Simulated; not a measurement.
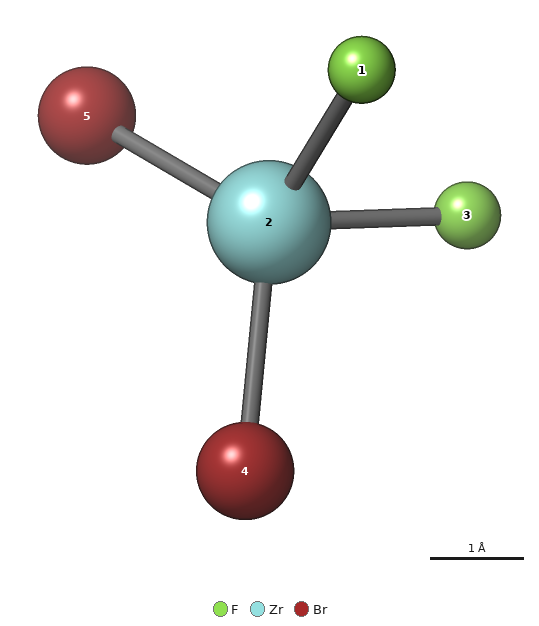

*The input geometry (ball-and-stick view, seen at a tilt; atoms are numbered from 1 in the order of the input). Sticks mark near contacts.*

Bond lengths as drawn: Br–Zr 2.71 to 3.01 Å and F–Zr 2.37 to 2.60 Å.

## Geometry relaxation, with input and output: ZrBr₂F₂

ZrBr₂F₂, computed with RKS PBE-D4/def2-SVP.

The geometry: force-field start. Figures and captions count atoms from 1; the log counts them from 0 in places.

## Log
```
Functional definition: PBE
  name "PBE"
  cite "Perdew, Burke & Ernzerhof, Phys. Rev. Lett. 77, 3865 (1996) doi:10.1103/PhysRevLett.77.3865"
  parent pbe
  parameter kappa = 0.804
  parameter beta = 0.06672455060314922
  exchange = pbe_x(kappa = kappa, mu = beta*pi^2/3)
  correlation = pbe_c(beta = beta)
1264 factors; their error is unknown
mean field evaluation 1: about -146751.8968 eV, gradient 6.7e1 eV
mean field evaluation 2: about -145961.5959 eV, gradient 3.5e2 eV
mean field evaluation 4: about -146757.9687 eV, gradient 4.2e1 eV
mean field evaluation 8: about -146757.9677 eV, gradient 4.2e1 eV
mean field evaluation 16: about -146762.9517 eV, gradient 1.6e-5 eV
mean field -146762.95172259 eV, -5393.4389963036 hartree, gradient 1.6e-5 eV, S^2 0.000000; 0 other end points of the search recorded, 0 dependent functions left out
the calculation of the forces begins
reference -146762.95180038 eV, -5393.4389991622 hartree; 50, 50 occupied and 73, 73 virtual orbitals, 1264 factors
relax step   1: F+E_penalty+E_count = -146763.08472905 eV  Δ(F+E_penalty+E_count) = +0.000e0 eV  max|allowed force component| = 3.899e0 eV/Å  Δτ_max = 0.0000 Å  (61 SCF iters, accepted)
these checks for a lower state are left out or cut short: starts, cluster_reference, orbital_swaps, neighbouring_geometries, increment
1264 factors; their error is unknown
mean field -146766.08449572 eV, -5393.5541235927 hartree, gradient 2.3e-5 eV, S^2 0.000000; 0 other end points of the search recorded, 0 dependent functions left out
the calculation of the forces begins
reference -146766.08456961 eV, -5393.5541263081 hartree; 50, 50 occupied and 73, 73 virtual orbitals, 1264 factors
relax step   2: F+E_penalty+E_count = -146766.21609383 eV  Δ(F+E_penalty+E_count) = -3.131e0 eV  max|allowed force component| = 3.872e0 eV/Å  Δτ_max = 0.1950 Å  (36 SCF iters, accepted)
these checks for a lower state are left out or cut short: starts, cluster_reference, orbital_swaps, neighbouring_geometries, increment
1264 factors; their error is unknown
mean field evaluation 32: about -146767.7317 eV, gradient 1.0e-5 eV
mean field -146767.73168134 eV, -5393.6146565476 hartree, gradient 1.0e-5 eV, S^2 0.000000; 0 other end points of the search recorded, 0 dependent functions left out
the calculation of the forces begins
reference -146767.73175223 eV, -5393.6146591527 hartree; 50, 50 occupied and 73, 73 virtual orbitals, 1264 factors
relax step   3: F+E_penalty+E_count = -146767.87204445 eV  Δ(F+E_penalty+E_count) = -1.656e0 eV  max|allowed force component| = 2.536e0 eV/Å  Δτ_max = 0.1955 Å  (36 SCF iters, accepted)
these checks for a lower state are left out or cut short: starts, cluster_reference, orbital_swaps, neighbouring_geometries, increment
1264 factors; their error is unknown
mean field -146768.57561070 eV, -5393.6456703798 hartree, gradient 1.0e-5 eV, S^2 0.000000; 0 other end points of the search recorded, 0 dependent functions left out
the calculation of the forces begins
reference -146768.57568092 eV, -5393.6456729603 hartree; 50, 50 occupied and 73, 73 virtual orbitals, 1264 factors
relax step   4: F+E_penalty+E_count = -146768.72789512 eV  Δ(F+E_penalty+E_count) = -8.559e-1 eV  max|allowed force component| = 2.226e0 eV/Å  Δτ_max = 0.1949 Å  (38 SCF iters, accepted)
these checks for a lower state are left out or cut short: starts, cluster_reference, orbital_swaps, neighbouring_geometries, increment
1264 factors; their error is unknown
mean field -146768.89876598 eV, -5393.6575461169 hartree, gradient 1.4e-5 eV, S^2 0.000000; 0 other end points of the search recorded, 0 dependent functions left out
the calculation of the forces begins
reference -146768.89883728 eV, -5393.6575487372 hartree; 50, 50 occupied and 73, 73 virtual orbitals, 1264 factors
relax step   5: F+E_penalty+E_count = -146769.05439853 eV  Δ(F+E_penalty+E_count) = -3.265e-1 eV  max|allowed force component| = 3.357e-1 eV/Å  Δτ_max = 0.2000 Å  (35 SCF iters, accepted)
these checks for a lower state are left out or cut short: starts, cluster_reference, orbital_swaps, neighbouring_geometries, increment
1264 factors; their error is unknown
mean field -146768.92181897 eV, -5393.6583932988 hartree, gradient 1.2e-5 eV, S^2 0.000000; 0 other end points of the search recorded, 0 dependent functions left out
the calculation of the forces begins
reference -146768.92189096 eV, -5393.6583959446 hartree; 50, 50 occupied and 73, 73 virtual orbitals, 1264 factors
relax step   6: F+E_penalty+E_count = -146769.07817878 eV  Δ(F+E_penalty+E_count) = -2.378e-2 eV  max|allowed force component| = 2.684e-1 eV/Å  Δτ_max = 0.1014 Å  (37 SCF iters, accepted)
these checks for a lower state are left out or cut short: starts, cluster_reference, orbital_swaps, neighbouring_geometries, increment
1264 factors; their error is unknown
mean field evaluation 64: about -146768.9241 eV, gradient 1.1e-5 eV
mean field -146768.92410905 eV, -5393.6584774577 hartree, gradient 1.1e-5 eV, S^2 0.000000; 0 other end points of the search recorded, 0 dependent functions left out
the calculation of the forces begins
reference -146768.92418102 eV, -5393.6584801027 hartree; 50, 50 occupied and 73, 73 virtual orbitals, 1264 factors
relax step   7: F+E_penalty+E_count = -146769.08110864 eV  Δ(F+E_penalty+E_count) = -2.930e-3 eV  max|allowed force component| = 2.318e-2 eV/Å  Δτ_max = 0.0234 Å  (30 SCF iters, accepted)
```

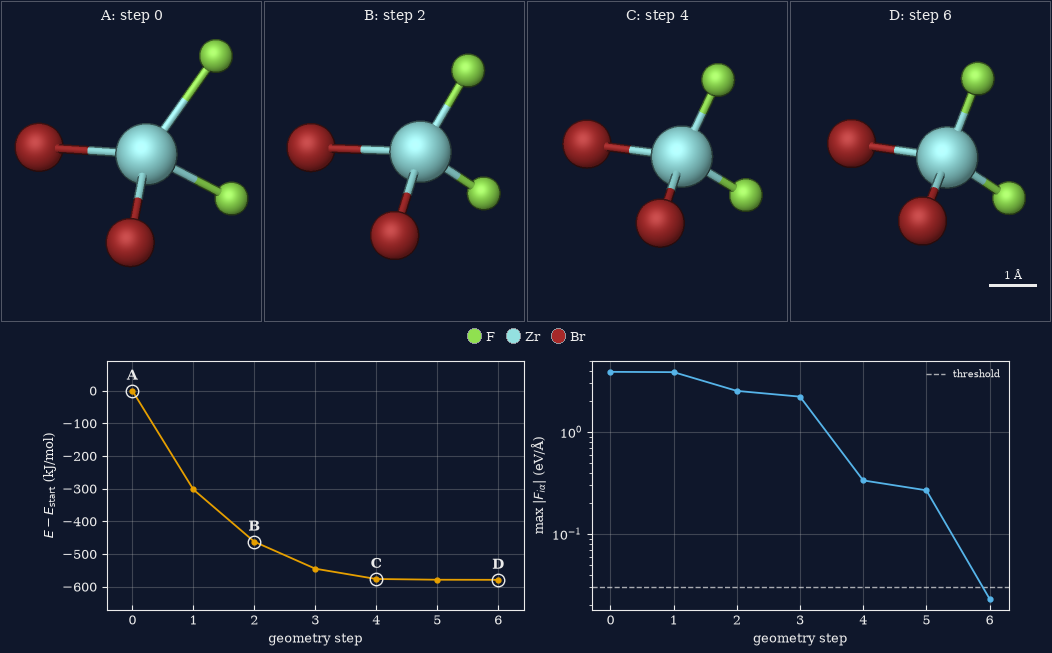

*Frames of the relaxation (ball-and-stick view, seen at a tilt) above the curves, on which the letters mark them (the first geometry is step 0 here and step 1 in the log).*

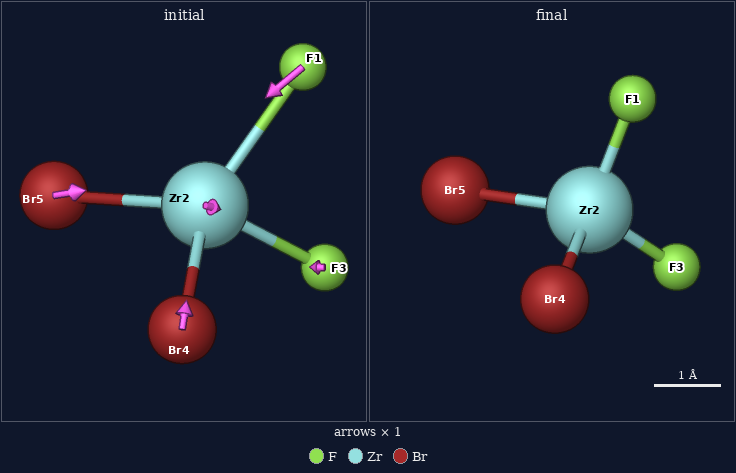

*Before (left) and after (right) the relaxation, at one scale (ball-and-stick view, seen at a tilt). The pink arrows give the displacements, at true length.*

Over 6 geometry steps the energy falls by 578.6 kJ/mol. The largest force component goes from 3.9 to 0.023 eV/Å. F1 moves most after the best rigid fit: 0.77 Å. Largest moves by element: F 0.77 Å, Br 0.60 Å, Zr 0.35 Å. Among the contacts that change: F1–Zr2 2.598 → 1.898 Å, Zr2–Br5 3.007 → 2.497 Å, Zr2–F3 2.366 → 1.898 Å, Zr2–Br4 2.713 → 2.498 Å. Among the angles that change: F1–Zr2–F3 85.1° → 108.8°, F1–Zr2–Br4 126.7° → 109.6°, F3–Zr2–Br4 99.3° → 109.6°. (Atoms are counted from 1 in the order of the input.)

```
1264 factors; their error is unknown
mean field -146768.92410905 eV, -5393.6584774577 hartree, gradient 1.1e-5 eV, S^2 0.000000; 1 other end points of the search recorded, 0 dependent functions left out
the calculation of the forces begins
reference -146768.92418102 eV, -5393.6584801027 hartree; 50, 50 occupied and 73, 73 virtual orbitals, 1264 factors
Total energy: -146769.08118061 eV, -5393.6642497312 hartree
Atom 0 at     0.182278    -0.622707     1.866259 Å, force    -0.003557     0.008204    -0.023179 eV/Å
Atom 1 at     0.091930    -0.106395     0.042161 Å, force     0.005500    -0.011591     0.009223 eV/Å
Atom 2 at     1.367921    -1.109661    -0.940997 Å, force    -0.014414     0.010832     0.007435 eV/Å
Atom 3 at    -2.197681    -0.563622    -0.845319 Å, force     0.013075     0.000675     0.005186 eV/Å
Atom 4 at     0.605552     2.328785    -0.163504 Å, force    -0.000604    -0.008120     0.001334 eV/Å
Dipole moment:    -0.002959     0.003322    -0.002054 e Å
```

## Trajectory as extended XYZ (Å, eV, eV/Å), 7 frames, from step=1 to step=7
```
5
Properties=species:S:1:pos:R:3:forces:R:3 step=1 energy=-146763.08473
F     0.6377   -1.0397    2.3461   -1.6987   1.9966  -3.4737
Zr   -0.1978    0.0555    0.1435    3.8991  -2.9553  -0.4077
F     1.3633   -1.3695   -0.9201   -3.1706   3.0290   1.9404
Br   -2.4230   -0.6118   -1.2576    1.9054   0.6939   1.4179
Br    0.6698    2.8919   -0.3533   -0.9352  -2.7641   0.5231
5
Properties=species:S:1:pos:R:3:forces:R:3 step=2 energy=-146766.21609
F     0.5615   -0.9503    2.1905   -1.5355   1.9276  -3.8723
Zr   -0.0581   -0.0548    0.1371    2.6562  -1.8490   0.7636
F     1.2440   -1.2528   -0.8499   -2.1325   2.1508   1.4166
Br   -2.3294   -0.5824   -1.1895    1.6828   0.4416   1.2090
Br    0.6319    2.7667   -0.3295   -0.6709  -2.6710   0.4831
5
Properties=species:S:1:pos:R:3:forces:R:3 step=3 energy=-146767.87204
F     0.5014   -0.8716    2.0219   -1.0181   1.2582  -2.5363
Zr    0.0184   -0.1109    0.1836   -0.0983   0.8165   1.1391
F     1.1807   -1.1845   -0.7999    0.1611   0.0826  -0.2139
Br   -2.2609   -0.5680   -1.1385    1.4243   0.2704   1.1014
Br    0.6104    2.6615   -0.3084   -0.4690  -2.4278   0.5098
5
Properties=species:S:1:pos:R:3:forces:R:3 step=4 energy=-146768.72789
F     0.4199   -0.7781    1.8716   -0.0836  -0.2850   1.3070
Zr    0.0203   -0.0757    0.2005   -0.1074   1.4468  -2.2264
F     1.1878   -1.1572   -0.8085    0.0812   0.1808  -0.0547
Br   -2.1584   -0.5471   -1.0416    0.3673   0.0754   0.5705
Br    0.5804    2.4845   -0.2634   -0.2574  -1.4180   0.4037
5
Properties=species:S:1:pos:R:3:forces:R:3 step=5 energy=-146769.05440
F     0.2494   -0.6807    1.8335   -0.1081   0.0353   0.3357
Zr    0.0578   -0.0657    0.0608    0.0617   0.0675  -0.2707
F     1.3219   -1.1164   -0.8681    0.0898   0.0077  -0.1733
Br   -2.2005   -0.5822   -0.8827    0.0012   0.0323   0.0608
Br    0.6215    2.3714   -0.1848   -0.0445  -0.1429   0.0475
5
Properties=species:S:1:pos:R:3:forces:R:3 step=6 energy=-146769.07818
F     0.1727   -0.6202    1.8604   -0.0062   0.0859  -0.2684
Zr    0.0887   -0.0982    0.0285    0.0089  -0.2102   0.2563
F     1.3767   -1.1053   -0.9394   -0.0747   0.0522   0.0257
Br   -2.2108   -0.5801   -0.8350    0.0804   0.0331   0.0036
Br    0.6226    2.3301   -0.1560   -0.0085   0.0389  -0.0171
5
Properties=species:S:1:pos:R:3:forces:R:3 step=7 energy=-146769.08111
F     0.1823   -0.6227    1.8663   -0.0036   0.0082  -0.0232
Zr    0.0919   -0.1064    0.0422    0.0055  -0.0116   0.0092
F     1.3679   -1.1097   -0.9410   -0.0144   0.0108   0.0074
Br   -2.1977   -0.5636   -0.8453    0.0131   0.0007   0.0052
Br    0.6056    2.3288   -0.1635   -0.0006  -0.0081   0.0013
```

This output came from the following input.

## The input
```yaml
crystal:
  periodic: [false, false, false]
  atoms:
    - {symbol: F, position_ang: [0.637700, -1.039700, 2.346100]}
    - {symbol: Zr, position_ang: [-0.197800, 0.055500, 0.143500]}
    - {symbol: F, position_ang: [1.363300, -1.369500, -0.920100]}
    - {symbol: Br, position_ang: [-2.423000, -0.611800, -1.257600]}
    - {symbol: Br, position_ang: [0.669800, 2.891900, -0.353300]}
basis:
  gaussian: {orbitals: def2-SVP}
hamiltonian: {xc: pbe, dispersion: d4}
relax: {f_tol: 0.03, max_steps: 200}
```

Command:
```bash
dft run in.yaml --threads 4 --pin off --events-out ev --progress --plain --max-ram 10444MiB
```

## Results in brief

- outcome: converged
- total energy: −146769.0812 eV
- mean-field energy: −146768.9242 eV
- dispersion energy: −0.1570 eV
- SCF solution under orbital rotations: stable
- largest force (length of the vector) at the end: 0.025 eV/Å
- dipole moment: 0.02 D
- hardware: 4 threads of Intel Xeon @ 2.50GHz, 180 GiB of memory available, shared host
- wall time: 48 s (CPU time 83 s)
- peak memory: 0.21 GiB
